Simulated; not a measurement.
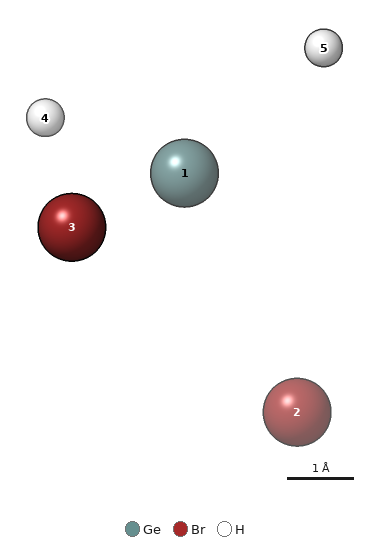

The structure (ball-and-stick view, seen at an oblique angle; atoms are numbered from 1 in the order of the input).

Single-point calculation of GeH$_{2}$Br$_{2}$

The run: single-point calculation of GeH$_{2}$Br$_{2}$. Method and program: RKS BLYP-d4/aug-cc-pVDZ.

Some settings of this run were made unusual or wrong on purpose. The geometry comes from this level: B3LYP-D4/def2-SVP. Figures and captions count atoms from 1; the log counts them from 0 in places.

## What the program printed
```
Functional definition: BLYP
  name "BLYP"
  cite "Becke, Phys. Rev. A 38, 3098 (1988) doi:10.1103/PhysRevA.38.3098"
  cite "Lee, Yang & Parr, Phys. Rev. B 37, 785 (1988) doi:10.1103/PhysRevB.37.785"
  parameter beta = 0.0042
  parameter a = 0.04918
  parameter b = 0.132
  parameter c = 0.2533
  parameter d = 0.349
  exchange = b88_x(beta = beta)
  correlation = lyp_c(a = a, b = b, c = c, d = d)
these checks for a lower state are left out or cut short: starts
834 factors; integrals over basis functions are off by at most 6.5e-1 eV
mean field evaluation 1: about -196600.5199 eV, gradient 4.7e1 eV
mean field evaluation 2: about -196108.1101 eV, gradient 2.0e2 eV
mean field evaluation 4: about -196413.3123 eV, gradient 1.1e2 eV
mean field evaluation 8: about -196633.5915 eV, gradient 2.7e1 eV
mean field evaluation 16: about -196638.9012 eV, gradient 8.4e-3 eV
mean field -196638.90123075 eV, -7226.3463335958 hartree, gradient 2.8e-6 eV, S^2 0.000000; 0 other end points of the search recorded, 0 dependent functions left out
the calculation of the forces begins
reference -196638.90173220 eV, -7226.3463520235 hartree; 52, 52 occupied and 74, 74 virtual orbitals, 834 factors
Total energy: -196639.04827706 eV, -7226.3517374480 hartree
Atom 0 at    -0.317914     0.001247    -0.222547 Å, force    -0.448766     0.036464    -0.172055 eV/Å
Atom 1 at    -0.300087    -0.041535     4.161755 Å, force    -0.028550     0.000493    -0.403318 eV/Å
Atom 2 at     3.808783     0.028142    -1.703584 Å, force     2.679045    -0.932902     0.909378 eV/Å
Atom 3 at    -1.602890     2.451156    -1.093957 Å, force     0.281459    -0.952025     0.209547 eV/Å
Atom 4 at    -1.587892    -2.439029    -1.141666 Å, force     0.286813     0.965311     0.242972 eV/Å
Dipole moment:    -4.395212     0.308438     1.162903 e Å
Checks for a lower state left out: starts
```

This output came from the following input.

## The input
```yaml
crystal:
  periodic: [false, false, false]
  atoms:
    - {symbol: Ge, position_ang: [-0.317914, 0.001247, -0.222547]}
    - {symbol: Br, position_ang: [-0.300087, -0.041535, 4.161755]}
    - {symbol: Br, position_ang: [3.808783, 0.028142, -1.703584]}
    - {symbol: H, position_ang: [-1.602890, 2.451156, -1.093957]}
    - {symbol: H, position_ang: [-1.587892, -2.439029, -1.141666]}
basis:
  gaussian: {orbitals: aug-cc-pVDZ, fitting: {mean_field: def2-universal-jkfit}, point_charges: [{charge: 2.00, position_ang: [7.009, -0.920, -0.947]}]}
hamiltonian: {xc: {name: BLYP}, dispersion: d4}
scf: {omitted_lower_state_checks: [starts]}
output: {forces: true}
```

Launched with:
```bash
dft run in.yaml --threads 4 --pin off --events-out ev --progress --plain --max-ram 3916MiB
```

## What the run reported

- outcome: converged
- total energy: −196639.0483 eV
- mean-field energy: −196638.9017 eV
- dispersion energy: −0.1465 eV
- SCF solution under orbital rotations: stable
- largest force (length of the vector): 2.979 eV/Å
- dipole moment: 21.89 D
- hardware: 4 threads of Intel Xeon @ 2.50GHz, 180 GiB of memory available, shared host
- wall time: 9 s (CPU time 22 s)
- peak memory: 0.37 GiB

A setting was made wrong on purpose: the coordinates are scaled as if typed in the wrong unit. The run converged all the same; its numbers are those of the faulty input and shouldn't be used.
